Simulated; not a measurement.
Given this structure:

```
Ni
1.0
     3.51848    0.00000    0.00000
     0.00000    3.51848    0.00000
     0.00000    0.00000    3.51848
Ni
4
Direct
  0.00000 0.00000 0.00000
  0.00000 0.50000 0.50000
  0.50000 0.00000 0.50000
  0.50000 0.50000 0.00000
```

> What would you see if this were drawn?

The element is nickel. The symmetry is that of Fm-3m (No. 225), on a face-centred cubic lattice. It adopts the structure known as face-centred cubic (Cu type). The cell holds four atoms. Each Ni has twelve Ni in a cuboctahedral arrangement at 2.49 Å. The bonds build a three-dimensional framework.

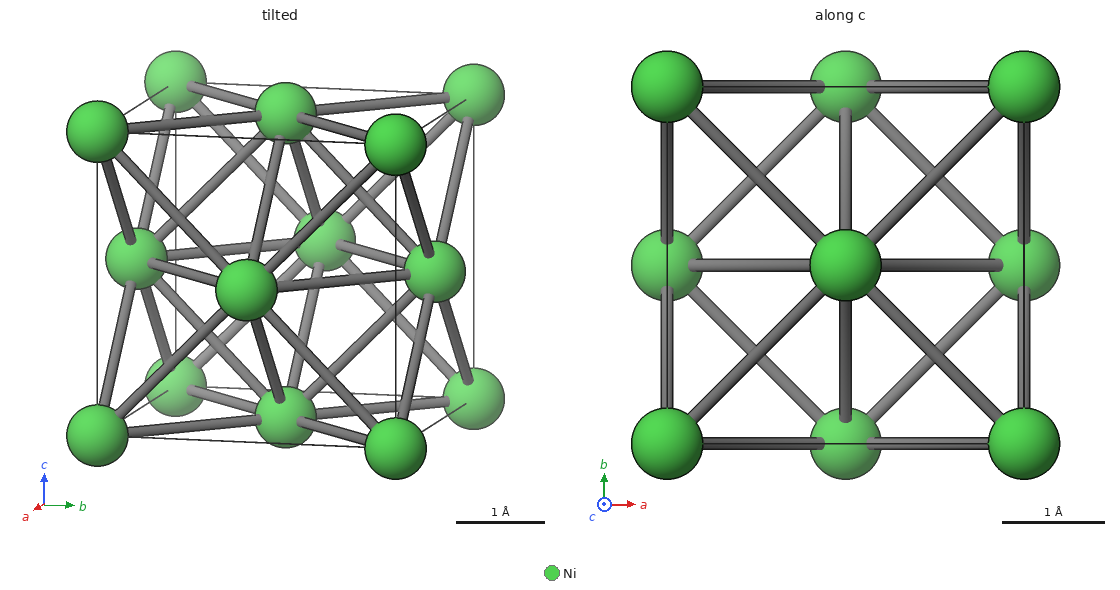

Ball-and-stick representation of a periodic structure, projected slightly off an axis and along the c axis. Lines trace the edges of the conventional unit cell.

The model was built from a structure based on an entry of the Materials Project. Earlier steps of the study may have refined or changed the cell and positions. A calculation with the program used it as input.

Run time: the PBE single point behind this took 9.7 s (wall time) on 4 threads of Arm Neoverse V1, with a peak memory of 0.58 GiB. Launch command: `dft run input.yaml --threads 4 --pin off --max-ram 8192MiB --backend cpu --events-out ev --progress --plain --runs-dir out`. The host was shared, and the program was a development build.
